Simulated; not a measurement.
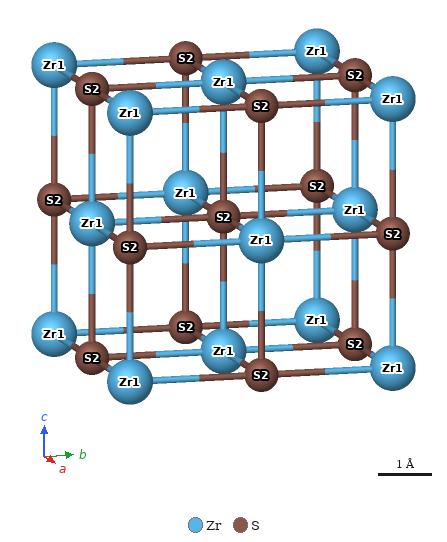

Fig. 1: The input geometry (ball-and-stick view of the cell 4 times as large as that of the calculation, set on its symmetry axes, seen slightly off an axis; atoms are numbered from 1 in the order of the input). An atom can appear more than once, as a periodic image.

ZrS: single-point calculation

System: ZrS (Fm-3m, 2 atoms in the cell).
Method: DFT PBE+D3(BJ), scalar-relativistic, plane waves, PAW, PAW set soft_1, no spin polarisation.

The structure derives from an entry of the Crystallography Open Database. Figures and captions count atoms from 1; the log counts them from 0 in places.

Input
```yaml
crystal:
  lattice:
    - [0.0, 2.625, 2.625]
    - [2.625, 0.0, 2.625]
    - [2.625, 2.625, 0.0]
  atoms:
    - { symbol: Zr, position: [0.0, 0.0, 0.0] }
    - { symbol: S, position: [0.5, 0.5, 0.5] }
basis:
  ecutwfc: 420
kpoints:
  mp_grid: { grid: [6, 6, 6] }
hamiltonian:
  xc: pbe
  pseudopotentials: { kind: paw, paw: { folder: soft_1 } }
  dispersion: d3bj
scf:
  occupations: { method: gaussian, width: 0.1 }
output:
  forces: true
  stress: true
  eigenvalues: true
```

Hardware: 1 thread of Arm Neoverse V1, 24 GiB of memory available, shared host.

Launched with:
```bash
dft run input.yaml --threads 1 --pin off --max-ram 3072MiB --backend cpu --events-out ev --progress --plain --runs-dir out
```

Output
```
Engine: dft, aarch64-unknown-linux-gnu
Pseudopotentials: kind: paw
Pseudopotential: Zr, paw, valence charge 12, recommended cutoff 420 eV (normal), [file]
Pseudopotential: S, paw, valence charge 6, recommended cutoff 420 eV (normal), [file]
Functional definition: PBE
  parameter kappa = 0.804
  parameter beta = 0.06672455060314922
  exchange = pbe_x(kappa = kappa, mu = beta*pi^2/3)
  correlation = pbe_c(beta = beta)
Crystal: 2 atoms, lattice volume = 36.176 Å³
Basis set: ecut = 420 eV, 725 PW (Γ), exchange–correlation on 50×50×50 points (8 copies of the dense FFT grid, shifted against one another)
Bands: 13, of which v1, the nominal top of the filled ones, is band 9 counted from 1 (8 counted from 0)
Symmetry: 48 space group operations
Space group: Fm-3m (ITA 225), of the structure as read, at distance tolerance 3.3e-5 Å
k-points: 16 of 216
Non-local potential: Zr, projectors of the file, l = 0: 3, l = 1: 2, l = 2: 2, l = 3: 1
Non-local potential: S, projectors of the file, l = 0: 2, l = 1: 2, l = 2: 1
PAW form: soft (Blöchl's): semilocal exchange-correlation on the pseudo side does not see the compensation charge
PAW one-centre angular grid: Zr, 590 points (default); XC on 64 Gauss nodes
PAW one-centre angular grid: S, 110 points (default); XC on 64 Gauss nodes
Initial density: superposition of atomic densities (chi_scale 0.1, normalization cell, long waves kept (reshape's long-wave potential 0.00 eV rms))
Initial wavefunctions: pseudopotential atomic-orbital guess
Functional: x = pbe(κ = 0.804, μ = 0.2195149727645171), c = pbe(β = 0.06672455060314922)
SCF iter   1: F=—  HF=-5089.733765 eV  |F-HF|=—  |Δ(HF+E_count)|=         —  Δρ=2.74e-2  dr2=2.86e-1  ethr=3.10e-3  ⟨swp⟩=6.1  Hψ=2916  notcnv=0  defer=1
automatic band count: the SCF goes on with 17 bands, as 13 were too few: the levels above may hold too much charge
preconditioner: auto → Kerker (q_TF=auto, 2.429 Å⁻¹)  [metal: Δε(μ)=0.021 eV  Ē_g=11.282 eV  σ=0.100 eV  W_gap=0.12  n_scr=14 (ndim 8)  ℏωp=19.5 eV  f_vac=0.000  D(μ)=2.80/eV (n_scr^D=26)]
SCF iter   2: F=—  HF=-5089.674985 eV  |F-HF|=—  |Δ(HF+E_count)|=   5.88e-2  Δρ=1.28e-2  dr2=4.78e-2  ethr=1.59e-3  ⟨swp⟩=2.1  Hψ=458  notcnv=0  defer=32
SCF iter   3: F=—  HF=-5089.664218 eV  |F-HF|=—  |Δ(HF+E_count)|=   1.08e-2  Δρ=2.72e-3  dr2=1.71e-3  ethr=2.66e-4  ⟨swp⟩=2.1  Hψ=382  notcnv=0  defer=34
SCF iter   4: F=—  HF=-5089.664193 eV  |F-HF|=—  |Δ(HF+E_count)|=   2.55e-5  Δρ=4.16e-4  dr2=6.75e-5  ethr=9.49e-6  ⟨swp⟩=1.9  Hψ=294  notcnv=0  defer=34
SCF iter   5: F=—  HF=-5089.664206 eV  |F-HF|=—  |Δ(HF+E_count)|=   1.33e-5  Δρ=1.06e-4  dr2=4.45e-6  ethr=3.75e-7  ⟨swp⟩=2.2  Hψ=323  notcnv=0  defer=34
SCF iter   6: F=—  HF=-5089.664208 eV  |F-HF|=—  |Δ(HF+E_count)|=   1.51e-6  Δρ=2.65e-5  dr2=3.47e-7  ethr=2.47e-8  ⟨swp⟩=2.3  Hψ=318  notcnv=0  defer=34
SCF iter   7: F=-5089.664208 eV  HF=-5089.664208 eV  |F-HF|=8.68e-10  |Δ(HF+E_count)|=   1.36e-9  Δρ=3.56e-6  dr2=2.44e-9  ethr=5.56e-10  ⟨swp⟩=9.7  Hψ=1353  notcnv=0
SCF 1 converged in 7 iterations: F = -5089.664208 eV  dr2 = 2.44e-9
  greatest PAW one-centre occupation: 0.996 electrons in one spin orbital (limit 2), on the Zr atom at site 0 (counted from 0), in its partial waves of l = 0
SCF converged after 7 iterations
Free energy (F): -5089.664208 eV
Harris-Foulkes:  -5089.664208 eV  (|F-HF|=8.68e-10)
Internal energy: -5089.650962 eV  (E = F + TS)
E sigma→0 (E₀):  -5089.657585 eV
Entropy (-TS):   -0.013246 eV (-6.623 meV/atom)
Fermi energy:    14.684251 eV
--- Per-component energies (eV) ---
  E_band       = -73.073378
  E_kinetic    = 426.521118
  E_local      = -681.450584  (includes V_loc(G=0)·N_el)
  E_nonlocal   = 108.617230
  E_hartree    = 222.982153
  E_xc         = -245.828311
  E_vxc        = -268.622307  (∫ρ·V_xc dr)
  E_paw        = -3572.516443  (= ΣΔE_a)
  E_vpaw       = -104.103297  (= ΣTr[D̂ρ^β])
  E_aug_tail   = -0.000024  (compensation charges beyond the density's cutoff)
  E_ewald      = -1346.979466
  E_disp       = -0.996636  (pairwise vdW)
  E_smearing   = -0.013246  (= −TS)
  E_closure    = -0.000000  (closes the sum)
  Σ components = -5089.664208   (vs F -5089.664208, Δ=0.00e0)
--- Forces (eV/Å), atoms counted from 1 ---
  atom   1  Zr    -0.00000000    -0.00000000     0.00000000
  atom   2  S      0.00000000    -0.00000000     0.00000000
  max |Σ_I F_I| component: 3.42e-30 eV/Å
--- Stress (GPa, compression-positive) ---
       -5.865237       0.000000      -0.000000
        0.000000      -5.865237      -0.000000
        0.000000       0.000000      -5.865237
  P = ⅓ Tr σ = -5.8652 GPa (-58.652 kbar)
--- Band table (eV; the first three rows and the last of 16) ---
  k-point 0: bands = ["-35.4428", "-13.4054", "-13.4054", "-13.4054", "-1.2677", "11.0455", "11.0455", "11.0455", "13.2361", "13.2361", "13.2361", "13.9050", "13.9050", "16.4463", "21.7846", "26.6768", "26.6768"]
  k-point 1: bands = ["-35.4364", "-13.4938", "-13.4129", "-13.4129", "-0.9339", "9.4819", "10.0673", "10.0673", "13.7407", "13.7671", "13.7671", "15.4179", "15.4179", "17.8070", "22.6377", "25.2642", "25.3676"]
  k-point 2: bands = ["-35.4236", "-13.6642", "-13.4279", "-13.4279", "-0.1794", "7.4582", "9.0015", "9.0015", "14.6526", "15.0339", "15.0339", "18.0757", "18.0757", "18.5936", "22.4804", "22.4804", "22.8990"]
  k-point 15: bands = ["-35.4090", "-13.6326", "-13.5523", "-13.5238", "-0.2032", "8.4501", "8.8130", "9.0535", "13.1842", "15.8977", "16.0784", "16.9282", "17.1184", "20.0716", "22.2599", "23.6473", "25.1176"]
```

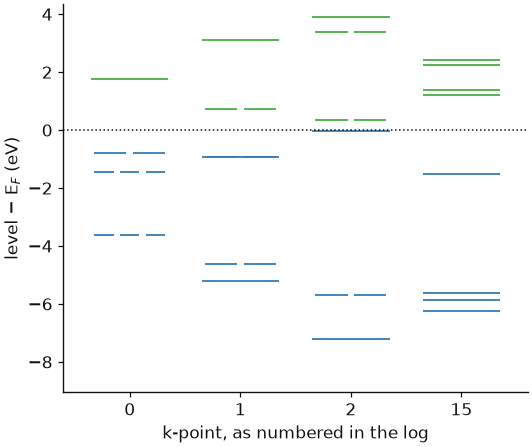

Fig. 2: Kohn–Sham levels near the Fermi level (dotted) at the few k-points that the log prints; levels within 0.02 eV of each other stand side by side. The system is metallic on the full mesh.

Results in brief

```json
{"quantity": "outcome", "value": "converged"}
{"quantity": "space group (tolerance 0.01 Å)", "value": "Fm-3m (225)"}
{"quantity": "electrons treated", "value": "18"}
{"quantity": "free energy", "value": "−5089.6642 eV"}
{"quantity": "Fermi energy", "value": "14.684 eV"}
{"quantity": "gap on the k-point mesh", "value": "none (metallic)"}
{"quantity": "pressure", "value": "−5.87 GPa"}
{"quantity": "largest force (length of the vector)", "value": "under 0.001 eV/Å"}
{"quantity": "wall time", "value": "1 s"}
{"quantity": "peak memory", "value": "0.26 GiB"}
```

Remarks

The cell is under a tension of 5.9 GPa at this level, so it is not at its equilibrium volume.
